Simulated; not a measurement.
# Ca7C: a trial structure relaxed, part 3 of 3

Aim: relax a trial structure of Ca7C and see where it ends.

DFT PBE, scalar-relativistic, plane waves, PAW.

## Step 6: Full relaxation

The end of the coarse run is made exact in the group found at a tolerance of 0.06 Å and reduced to its primitive cell.

input.yaml

```yaml
crystal:
  lattice:
    - [0.0, 5.1837167478, 5.1837167478]
    - [5.1837167478, 0.0, 5.1837167478]
    - [5.1837167478, 5.1837167478, 0.0]
  atoms:
    - { symbol: Ca, position: [0.0, 0.0, 0.0] }
    - { symbol: Ca, position: [0.0, 0.5, 0.0] }
    - { symbol: Ca, position: [0.5, 0.0, 0.0] }
    - { symbol: Ca, position: [0.0, 0.5, 0.5] }
    - { symbol: Ca, position: [0.5, 0.0, 0.5] }
    - { symbol: Ca, position: [0.0, 0.0, 0.5] }
    - { symbol: Ca, position: [0.5, 0.5, 0.0] }
    - { symbol: C, position: [0.5, 0.5, 0.5] }
basis:
  ecutwfc: 420
kpoints:
  mp_grid: { grid: [6, 6, 6] }
hamiltonian:
  xc: pbe
scf:
  occupations: { method: gaussian, width: 0.1 }
output:
  forces: true
  stress: true
  eigenvalues: true
  write_density: true
  write_potential: true
  elf: true
  volumetric_format: npy
relax:
  adjacent_minimum: "off"
  f_tol: 0.01
  max_steps: 80
  cell: { stress_tol: 0.05 }
```

On the command line:

```bash
dft run input.yaml --threads 1 --pin off --max-ram 2048MiB --backend cpu --events-out ev --progress --plain --runs-dir out
```

Standard output:

```text
Warning: RAYON_NUM_THREADS=1 ignored (pool sized by the plan → 1); use --threads N
Engine: dft, aarch64-unknown-linux-gnu
Pseudopotentials: kind: paw
Pseudopotential: Ca, paw, valence charge 10, recommended cutoff 420 eV (normal), Ca.paw
Pseudopotential: C, paw, valence charge 4, recommended cutoff 420 eV (normal), C.paw
Functional definition: PBE
  parameter kappa = 0.804
  parameter beta = 0.06672455060314922
  exchange = pbe_x(kappa = kappa, mu = beta*pi^2/3)
  correlation = pbe_c(beta = beta)
Crystal: 8 atoms, lattice volume = 278.582 Å³
Basis set: ecut = 420 eV, 5577 PW (Γ), exchange–correlation on 100×100×100 points (8 copies of the dense FFT grid, shifted against one another)
Bands: 45, of which v1, the nominal top of the filled ones, is band 37 counted from 1 (36 counted from 0)
Symmetry: 48 space group operations
Space group: Fm-3m (ITA 225), of the structure as read, at distance tolerance 6.5e-5 Å
k-points: 16 of 216
Non-local potential: Ca, projectors of the file, l = 0: 3, l = 1: 2, l = 2: 2
Non-local potential: C, projectors of the file, l = 0: 2, l = 1: 2, l = 2: 1
PAW form: soft (Blöchl's): semilocal exchange-correlation on the pseudo side does not see the compensation charge
PAW one-centre angular grid: Ca, 110 points (default); XC on 64 Gauss nodes
PAW one-centre angular grid: C, 110 points (default); XC on 64 Gauss nodes
Initial density: superposition of atomic densities (neutral atoms: chi_scale 0, normalization atom), corrected by the library's trained network
Initial wavefunctions: pseudopotential atomic-orbital guess
Functional: x = pbe(κ = 0.804, μ = 0.2195149727645171), c = pbe(β = 0.06672455060314922)
SCF iter   1: F=—  HF=-12963.459699 eV  |F-HF|=—  |Δ(HF+E_count)|=         —  Δρ=6.08e-3  dr2=2.86e-1  ethr=1.77e-3  ⟨swp⟩=13.1  Hψ=3678  notcnv=0
preconditioner: auto → Kerker (q_TF=auto, 2.187 Å⁻¹)  [metal: Δε(μ)=0.009 eV  Ē_g=2.791 eV  σ=0.100 eV  W_gap=0.05  n_scr=58 (ndim 8)  ℏωp=9.4 eV  f_vac=0.000  D(μ)=10.46/eV (n_scr^D=64)]
SCF iter   2: F=—  HF=-12963.446659 eV  |F-HF|=—  |Δ(HF+E_count)|=   1.30e-2  Δρ=1.25e-3  dr2=9.36e-3  ethr=3.86e-4  ⟨swp⟩=1.9  Hψ=868  notcnv=0  defer=2
SCF iter   3: F=—  HF=-12963.447565 eV  |F-HF|=—  |Δ(HF+E_count)|=   9.06e-4  Δρ=5.65e-4  dr2=2.03e-3  ethr=1.27e-5  ⟨swp⟩=2.0  Hψ=815  notcnv=0  defer=2
SCF iter   4: F=—  HF=-12963.447666 eV  |F-HF|=—  |Δ(HF+E_count)|=   1.01e-4  Δρ=2.57e-4  dr2=4.18e-4  ethr=2.74e-6  ⟨swp⟩=2.0  Hψ=807  notcnv=0  defer=2
SCF iter   5: F=—  HF=-12963.447613 eV  |F-HF|=—  |Δ(HF+E_count)|=   5.30e-5  Δρ=6.64e-5  dr2=2.37e-5  ethr=5.65e-7  ⟨swp⟩=2.0  Hψ=815  notcnv=0  defer=2
SCF iter   6: F=—  HF=-12963.447500 eV  |F-HF|=—  |Δ(HF+E_count)|=   1.13e-4  Δρ=1.88e-5  dr2=3.77e-6  ethr=3.20e-8  ⟨swp⟩=2.0  Hψ=881  notcnv=0  defer=2
SCF iter   7: F=—  HF=-12963.447500 eV  |F-HF|=—  |Δ(HF+E_count)|=   1.51e-7  Δρ=4.19e-6  dr2=2.38e-7  ethr=5.10e-9  ⟨swp⟩=1.9  Hψ=755  notcnv=0  defer=2
SCF iter   8: F=-12963.447500 eV  HF=-12963.447500 eV  |F-HF|=9.97e-9  |Δ(HF+E_count)|=   1.17e-8  Δρ=1.48e-6  dr2=1.31e-8  ethr=1.35e-10  ⟨swp⟩=14.8  Hψ=4743  notcnv=0
SCF 1 converged in 8 iterations: F = -12963.447500 eV  dr2 = 1.31e-8
relax step   1: F+E_penalty+E_count = -12963.44750029 eV  Δ(F+E_penalty+E_count) = +0.000e0 eV  max|allowed force component| = 3.793e-29 eV/Å  Δτ_max = 0.0000 Å  P = +0.103 GPa  Ω = 278.582 Å³  (8 SCF iters, dr2 threshold 1.00e-7 eV, accepted)
Crystal: 8 atoms, lattice volume = 279.552 Å³
Initial density: handed on by an earlier stage of this run
Initial wavefunctions: those handed on with the density
iter 1 solved again at ethr=8.90e-7 eV; its pass at ethr=3.10e-3 eV (dr2=6.58e-4 eV) is discarded
SCF iter   1: F=—  HF=-12963.447968 eV  |F-HF|=—  |Δ(HF+E_count)|=         —  Δρ=2.62e-4  dr2=7.04e-4  ethr=8.90e-7  ⟨swp⟩=2.1  Hψ=3256  notcnv=0
preconditioner: auto → Kerker (q_TF=auto, 2.186 Å⁻¹)  [metal: Δε(μ)=0.004 eV  Ē_g=2.762 eV  σ=0.100 eV  W_gap=0.02  n_scr=58 (ndim 8)  ℏωp=9.4 eV  f_vac=0.000  D(μ)=10.76/eV (n_scr^D=64)]
SCF iter   2: F=—  HF=-12963.447911 eV  |F-HF|=—  |Δ(HF+E_count)|=   5.63e-5  Δρ=5.58e-5  dr2=3.22e-5  ethr=8.90e-7  ⟨swp⟩=2.0  Hψ=771  notcnv=0
SCF iter   3: F=—  HF=-12963.447911 eV  |F-HF|=—  |Δ(HF+E_count)|=   7.13e-7  Δρ=3.34e-5  dr2=5.68e-6  ethr=4.35e-8  ⟨swp⟩=2.0  Hψ=803  notcnv=0
SCF iter   4: F=—  HF=-12963.447787 eV  |F-HF|=—  |Δ(HF+E_count)|=   1.24e-4  Δρ=1.11e-5  dr2=1.25e-6  ethr=7.68e-9  ⟨swp⟩=2.0  Hψ=873  notcnv=0
iter 5 did not close the SCF: its close was put off for the readings that it lacked (scf_convergence_deferred on its scf_iter line)
SCF iter   5: F=-12963.447787 eV  HF=-12963.447787 eV  |F-HF|=4.54e-9  |Δ(HF+E_count)|=   9.17e-8  Δρ=1.65e-6  dr2=1.21e-8  ethr=1.69e-9  ⟨swp⟩=2.0  Hψ=788  notcnv=0
SCF iter   6: F=-12963.447787 eV  HF=-12963.447787 eV  |F-HF|=8.53e-10  |Δ(HF+E_count)|=   1.33e-9  Δρ=6.02e-7  dr2=1.67e-9  ethr=1.64e-11  ⟨swp⟩=6.4  Hψ=3730  notcnv=0
SCF 2 converged in 6 iterations: F = -12963.447787 eV  dr2 = 1.67e-9
relax step   2: F+E_penalty+E_count = -12963.44778653 eV  Δ(F+E_penalty+E_count) = -2.862e-4 eV  max|allowed force component| = 2.831e-29 eV/Å  Δτ_max = 0.0000 Å  P = +0.037 GPa  Ω = 279.552 Å³  energy of the carried Pulay correction = -1.342e-4 eV  (6 SCF iters, dr2 threshold 2.63e-8 eV, accepted)
Initial wavefunctions: pseudopotential atomic-orbital guess (no wavefunctions were taken with the density)
iter 1 solved again at ethr=3.13e-6 eV; its pass at ethr=3.10e-3 eV (dr2=2.32e-3 eV) is discarded
SCF iter   1: F=—  HF=-12963.448061 eV  |F-HF|=—  |Δ(HF+E_count)|=         —  Δρ=4.80e-6  dr2=1.37e-8  ethr=3.13e-6  ⟨swp⟩=3.6  Hψ=5710  notcnv=0
eigensolver tolerance schedule: the retry pair's looser diagonalisation over-reported the residual by 169531.96 of it (diagonalisation noise at an unbounded share of the residual, at the tolerance the schedule requests for it); recorded, not acted on — ethr = c·dr2/N_el stays at c = 1.0e-1
preconditioner: auto → Kerker (q_TF=auto, 2.186 Å⁻¹)  [metal: Δε(μ)=0.002 eV  Ē_g=2.760 eV  σ=0.100 eV  W_gap=0.01  n_scr=58 (ndim 8)  ℏωp=9.4 eV  f_vac=0.000  D(μ)=10.78/eV (n_scr^D=88)]
SCF iter   2: F=—  HF=-12963.447927 eV  |F-HF|=—  |Δ(HF+E_count)|=   1.34e-4  Δρ=3.08e-6  dr2=2.78e-8  ethr=1.85e-11  ⟨swp⟩=4.3  Hψ=1978  notcnv=0
SCF iter   3: F=—  HF=-12963.447927 eV  |F-HF|=—  |Δ(HF+E_count)|=   8.68e-9  Δρ=1.47e-6  dr2=1.93e-9  ethr=1.85e-11  ⟨swp⟩=2.0  Hψ=862  notcnv=0
SCF iter   4: F=—  HF=-12963.447927 eV  |F-HF|=—  |Δ(HF+E_count)|=   5.55e-9  Δρ=4.78e-7  dr2=1.45e-9  ethr=2.61e-12  ⟨swp⟩=2.2  Hψ=880  notcnv=0
SCF iter   5: F=—  HF=-12963.447927 eV  |F-HF|=—  |Δ(HF+E_count)|=  4.18e-11  Δρ=1.92e-7  dr2=2.31e-10  ethr=1.96e-12  ⟨swp⟩=1.8  Hψ=746  notcnv=0
SCF iter   6: F=-12963.447927 eV  HF=-12963.447927 eV  |F-HF|=3.64e-12  |Δ(HF+E_count)|=  9.09e-12  Δρ=4.87e-8  dr2=9.68e-12  ethr=1.00e-12  ⟨swp⟩=5.5  Hψ=2888  notcnv=0
SCF 3 converged in 6 iterations: F = -12963.447927 eV  dr2 = 9.68e-12
relax step   3: F+E_penalty+E_count = -12963.44792701 eV  Δ(F+E_penalty+E_count) = -1.405e-4 eV  max|allowed force component| = 3.402e-29 eV/Å  Δτ_max = 0.0000 Å  P = +0.037 GPa  Ω = 279.552 Å³  stress off target by 3.71e-2 GPa  SCF on the basis re-selected at this cell (its energy is not comparable with the rows above)  (6 SCF iters)
basis re-selected at this cell: Δ(F+E_penalty+E_count) = -1.405e-4 eV, ΔP = +0.001 GPa vs the last step (what re-selecting the basis moved, of the pressure what is left beyond the Pulay correction that the steps carried, after the strain that the cell walked since its last selection, with what the two solves' SCF thresholds leave and, on support functions, any second-order correction that the steps lacked; it is no measure of the basis error at this ecutwfc). This SCF's stress stands 3.71e-2 GPa from its target on what of the cell is left free (relax.cell.stress_tol is 5.00e-2 GPa) and its largest allowed force component is 3.40e-29 eV/Å (relax.f_tol is 1.00e-2 eV/Å): within both
SCF converged after 6 iterations
Free energy (F): -12963.447927 eV
Harris-Foulkes:  -12963.447927 eV  (|F-HF|=3.64e-12)
Internal energy: -12963.394036 eV  (E = F + TS)
E sigma→0 (E₀):  -12963.420981 eV
Entropy (-TS):   -0.053891 eV (-6.736 meV/atom)
Fermi energy:    5.408335 eV
--- Per-component energies (eV) ---
  E_band       = -1174.908829
  E_kinetic    = 2009.758899
  E_local      = -5849.172401  (includes V_loc(G=0)·N_el)
  E_nonlocal   = 474.437239
  E_hartree    = 1944.657940
  E_xc         = -997.827259
  E_vxc        = -1243.206846  (∫ρ·V_xc dr)
  E_paw        = -6105.491261  (= ΣΔE_a)
  E_vpaw       = -456.041487  (= ΣTr[D̂ρ^β])
  E_aug_tail   = -0.000040  (compensation charges beyond the density's cutoff)
  E_ewald      = -4439.757153
  E_smearing   = -0.053891  (= −TS)
  E_closure    = 0.000000  (closes the sum)
  Σ components = -12963.447927   (vs F -12963.447927, Δ=0.00e0)
--- Forces (eV/Å), atoms counted from 1 ---
  atom   1  Ca    -0.00000000     0.00000000     0.00000000
  atom   2  Ca     0.00000000    -0.00000000     0.00000000
  atom   3  Ca     0.00000000    -0.00000000    -0.00000000
  atom   4  Ca     0.00000000    -0.00000000    -0.00000000
  atom   5  Ca     0.00000000    -0.00000000    -0.00000000
  atom   6  Ca     0.00000000    -0.00000000     0.00000000
  atom   7  Ca     0.00000000    -0.00000000     0.00000000
  atom   8  C      0.00000000    -0.00000000     0.00000000
  max |Σ_I F_I| component: 1.04e-28 eV/Å
--- Stress (GPa, compression-positive) ---
        0.037087      -0.000000      -0.000000
       -0.000000       0.037087      -0.000000
       -0.000000      -0.000000       0.037087
  P = ⅓ Tr σ = 0.0371 GPa (0.371 kbar)
--- Band table (eV; the first three rows and the last of 16) ---
  k-point 0: bands = ["-36.3866", "-36.3647", "-36.3647", "-36.3647", "-36.3544", "-36.3544", "-36.1658", "-17.5254", "-17.4935", "-17.4935", "-17.4935", "-17.4487", "-17.4487", "-17.4487", "-17.3559", "-17.3559", "-17.3559", "-17.2957", "-17.2957", "-17.2957", "-17.2955", "-17.2955", "-17.2953", "-17.2953", "-17.2953", "-17.1541", "-17.1541", "-17.1541", "-2.4891", "1.6973", "4.5864", "4.5864", "4.5864", "4.5961", "4.7601", "4.7601", "4.7601", "5.2427", "5.2427", "5.4841", "6.2727", "6.2727", "6.2727", "6.2986", "6.2986"]
  k-point 1: bands = ["-36.3851", "-36.3661", "-36.3640", "-36.3640", "-36.3551", "-36.3551", "-36.1659", "-17.5158", "-17.4860", "-17.4847", "-17.4847", "-17.4464", "-17.4411", "-17.4411", "-17.3598", "-17.3598", "-17.3522", "-17.3073", "-17.3056", "-17.3056", "-17.2991", "-17.2968", "-17.2968", "-17.2955", "-17.2955", "-17.1632", "-17.1558", "-17.1558", "-2.4786", "1.7944", "4.0633", "4.4735", "4.4735", "4.5924", "4.8762", "4.8762", "5.0112", "5.2920", "5.2920", "5.6190", "6.1968", "6.3179", "6.3179", "6.3724", "6.3724"]
  k-point 2: bands = ["-36.3810", "-36.3700", "-36.3621", "-36.3621", "-36.3570", "-36.3570", "-36.1661", "-17.4956", "-17.4739", "-17.4638", "-17.4638", "-17.4294", "-17.4213", "-17.4213", "-17.3697", "-17.3697", "-17.3423", "-17.3399", "-17.3326", "-17.3326", "-17.3090", "-17.2982", "-17.2982", "-17.2958", "-17.2958", "-17.1822", "-17.1590", "-17.1590", "-2.4575", "2.0573", "3.4377", "4.3610", "4.3610", "4.5818", "4.9496", "4.9496", "5.0872", "5.4600", "5.4600", "5.6722", "6.3486", "6.4630", "6.4630", "6.5230", "6.5230"]
  k-point 15: bands = ["-36.3739", "-36.3700", "-36.3651", "-36.3648", "-36.3595", "-36.3557", "-36.1663", "-17.4469", "-17.4410", "-17.4380", "-17.4245", "-17.4178", "-17.3998", "-17.3967", "-17.3908", "-17.3821", "-17.3687", "-17.3654", "-17.3624", "-17.3395", "-17.3324", "-17.3154", "-17.3055", "-17.3051", "-17.2993", "-17.1856", "-17.1737", "-17.1681", "-2.4339", "2.8163", "3.0199", "3.2623", "4.1355", "4.6539", "4.8902", "5.0178", "5.5604", "5.7607", "6.0495", "6.2172", "6.2313", "6.3802", "6.4427", "6.4564", "6.8015"]
--- Relaxed structure (2 steps of the walk, 2 accepted, 1 SCFs on fresh bases) ---
  F+E_penalty+E_count = -12963.44792701 eV   max|allowed force component| = 3.402e-29 eV/Å   (the final SCF, on the basis selected at the relaxed cell)
  cell:  # Å, volume = 279.5522 Å³
    - [1.7117265423008626e-35, 5.189724296011098, 5.189724296011098]
    - [5.189724296011098, -3.9807594006996804e-36, 5.189724296011098]
    - [5.189724296011098, 5.189724296011098, 1.9505721063428433e-35]
  atoms:
    - { symbol: Ca, position: [2.201904676085668e-36, -2.2714464646884423e-36, -1.217737189555102e-36] }
    - { symbol: Ca, position: [0.0, 0.5, 0.0] }
    - { symbol: Ca, position: [0.5, 0.0, 0.0] }
    - { symbol: Ca, position: [0.0, 0.5, 0.5] }
    - { symbol: Ca, position: [0.5, 0.0, 0.5] }
    - { symbol: Ca, position: [9.774263050689357e-37, 9.774263050689357e-37, 0.5] }
    - { symbol: Ca, position: [0.5, 0.5, 0.0] }
    - { symbol: C, position: [0.5, 0.5, 0.5] }
```

Wall time 45 s (1 thread of Arm Neoverse V1, shared host); peak memory 0.53 GiB.

The steps of the relaxation:

```csv
step,E - E(step 1) (eV/cell),largest force component (eV/Å),pressure (GPa),volume (Å³)
1,0.0000,0.0000,0.10,278.58
2,-0.0003,0.0000,0.04,279.55
3,-0.0004,0.0000,0.04,279.55
```

Step 1 is the start. Step 3 repeats the geometry before it on a plane-wave basis chosen anew for that cell, so its energy need not be comparable with the rows above.

Lengths and angles in the start's conventional setting:

|  | before | after | change |
| --- | --- | --- | --- |
| a (Å) | 10.367 | 10.379 | +0.1 % |
| b (Å) | 10.367 | 10.379 | +0.1 % |
| c (Å) | 10.367 | 10.379 | +0.1 % |
| volume (Å³/atom) | 34.82 | 34.94 | +0.3 % |
| shortest distance (Å) | 3.665 | 3.670 | +0.1 % |
| space group (0.01 Å) | Fm-3m | Fm-3m | same |

Forces and stress were held to the start's 48 operations: a distortion of lower symmetry was not tested.

The maps below are laid out on this run's own conventional cell (a, b, c = 10.379, 10.379, 10.379 Å).

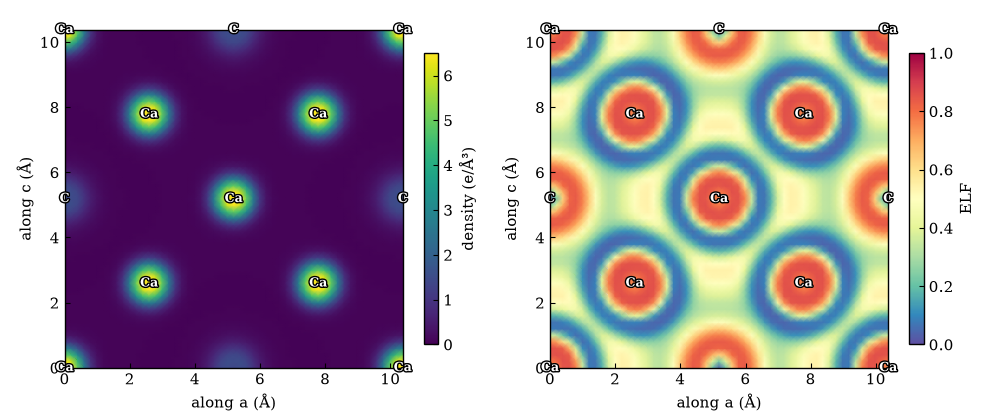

Density (left) and ELF (right) in a lattice plane of the grid's cell (edges 10.38 and 10.38 Å, at 0.000 of the third edge), which holds Ca and C. Only atoms in the plane are labelled. Both are smooth fields of the valence electrons: close to the nuclei they are not physical.

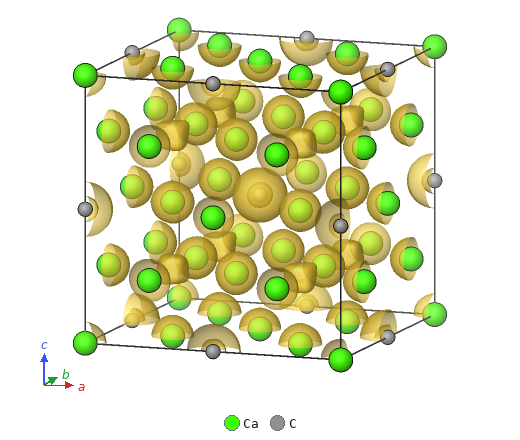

Surface of ELF = 0.74, drawn in one cell.

Maxima of ELF outside the ion cores: 0.84 in the shell around C, 0.7 Å from C; 0.80 between the atoms, 2.6 Å from Ca.

## Step 7: Results

The summary covers parts 1 to 3. Changes of volume or cell count from the first structure of part 1.

| quantity | value |
| --- | --- |
| symmetry at the end (tolerance 0.05 Å) | space group Fm-3m (No. 225) |
| conventional cell | a = 10.379 Å, b = 10.379 Å, c = 10.379 Å, α = 90.00°, β = 90.00°, γ = 90.00° |
| volume | 34.94 Å³/atom |
| energy over the elements | +0.69 eV/atom |
| gap on the mesh | none (metal) |

In words: The space group Fm-3m (No. 225) is kept, and the volume per atom grows by 61.0 % from the first guess. With a positive formation energy it can't be a ground state. No finished test with a distortion of lower symmetry is shown, so the end may be a saddle point. Other magnetic orders were not searched.
